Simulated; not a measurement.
BN

Input file:

```
crystal:
  lattice:
    - [0.0, 3.1794706401, 1.9310178936]
    - [1.3047991013, 0.0, 1.9310178936]
    - [1.3047991013, 3.1794706401, 0.0]
  atoms:
    - { symbol: B, position: [0.0002266863, 0.0002266863, 0.9997733137] }
    - { symbol: "N", position: [0.6664733037, 0.6664733037, 0.3335266963] }
basis:
  ecutwfc: 520.0
kpoints:
  mp_grid: { grid: [12, 12, 12] }
hamiltonian:
  xc: lda
  pseudopotentials: { kind: paw, paw: { folder: soft_1 } }
  dispersion: d3bj
scf:
  occupations: { method: gaussian, width: 0.05 }
output:
  forces: true
  stress: true
  eigenvalues: true
  write_density: true
  write_potential: true
  elf: true
  volumetric_format: npy
relax:
  adjacent_minimum: "off"
  f_tol: 0.01
  max_steps: 30
```

Launched as:

```sh
dft run input.yaml --threads 1 --pin off --max-ram 2048MiB --backend cpu --events-out ev --progress --plain --runs-dir out
```

Below, planes, directions and counts refer to the conventional cell (a = 2.61 Å, b = 6.36 Å, c = 3.86 Å, α = 90.00°, β = 90.00°, γ = 90.00°).

The fields are those of the relaxed geometry.

Space group Fmm2; a structure from a database of computed crystals, not necessarily the ambient phase; changed on purpose from its base cell (strain +e along x and -e along y +0.0000, strain +e along z and -e/2 along x and y -0.1000); computed pressure about 25 GPa in this cell; PAW files of the earlier set (soft_1).

Method: DFT LDA+D3(BJ), scalar-relativistic, plane waves, PAW.

The density is the valence pseudo-density of a PAW calculation; it isn't the true density close to the nuclei.

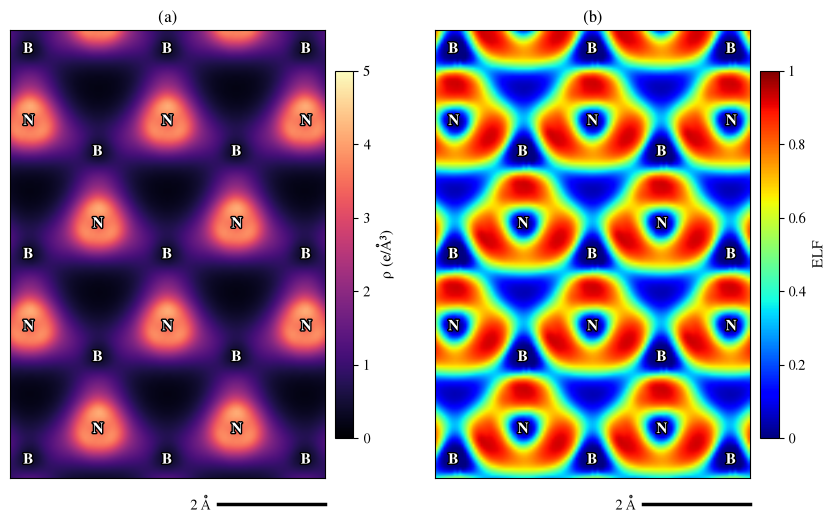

Figure 1. (a) valence charge density (pseudo); (b) electron localisation function on the (010) plane of the conventional cell.

What do the fields say about this system?

Answer.
- The plane passes through B and N nuclei.
- B–N (1.35 Å): ρ at the midpoint is about 2.2 e/Å³; the ELF peaks at about 0.95 between the atoms (inside overlapping PAW spheres, so only a guide); a polar covalent bond.
- B–N (1.43 Å): ρ at the midpoint is about 1.8 e/Å³; the ELF peaks at about 0.95 between the atoms, as expected for a polar covalent bond.
- Between the atoms the lowest density in this plane is 0.19 e/Å³.

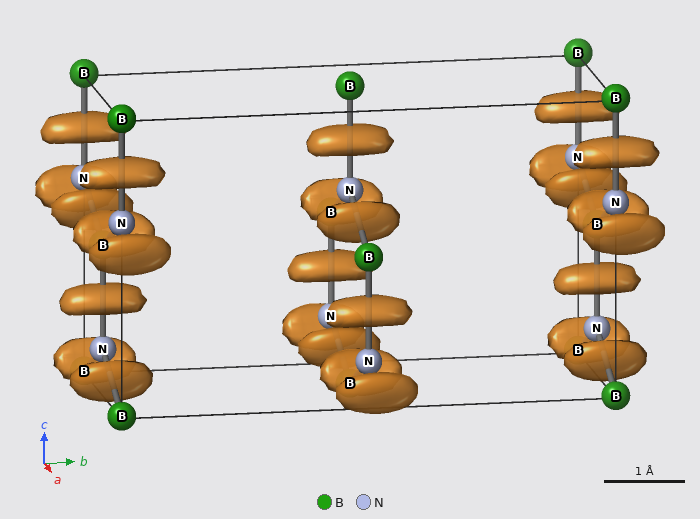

Figure 2. Isosurface of the electron localisation function at 0.85 (orange), seen slightly off an axis. Core shells and regions of very low density are left out. Sticks mark near contacts.

Describe the localisation domains.

Answer. The ELF exceeds this value in twelve regions between bonded B–N atoms (shared pairs), counted in one cell of 8 atoms. Regions shared between cells count once.

Does the calculation give a band gap?

Answer. It is gapped, with a Kohn–Sham gap of 3.7 eV on the k-point mesh (the band edges may lie off the mesh, which would make the gap smaller).

The LDA+D3(BJ) relaxation behind this (2 atoms in its input) took 17 s of wall time on one thread of Intel Xeon 6975P-C (Granite Rapids), with a peak memory of 0.41 GiB. The host was shared with other jobs. The program was a development build.
